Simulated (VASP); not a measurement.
# Electron bands of Cs₂Se, by element

Cs₂Se (space group P3̄m1, No. 164), with a = 5.505 Å and c = 6.626 Å. Calculated in VASP with the LDA functional (8 × 8 × 6 k-points). The size of the dots shows how much of each state lies on each element, as shares of the weight projected on atoms.

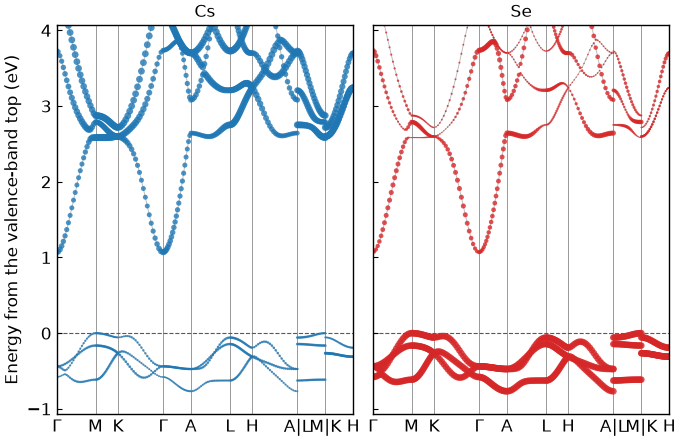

At the valence-band top, at M, 89 % of the weight lies on Se and 11 % on Cs. At the conduction-band bottom, at Γ, 69 % of the weight lies on Cs and 31 % on Se. Along this path the valence-band top lies at M and the conduction-band bottom at Γ. The gap between them is 1.07 eV and indirect; the smallest vertical gap is 1.51 eV, at Γ. Gaps from LDA tend to fall short of measured ones, often by a third or more. The run leaves out spin–orbit coupling, which splits some of these bands by up to a few tenths of an eV. Whether Cs₂Se takes this structure at room conditions isn't tested here.

The run (VASP, SCF and bands, LDA, Cs2Se, 3 atoms, k-mesh 8×8×6, cutoff 400 eV) took 1.8 min on 4 MPI ranks of Intel Xeon Platinum 8488C (Sapphire Rapids), shared host.
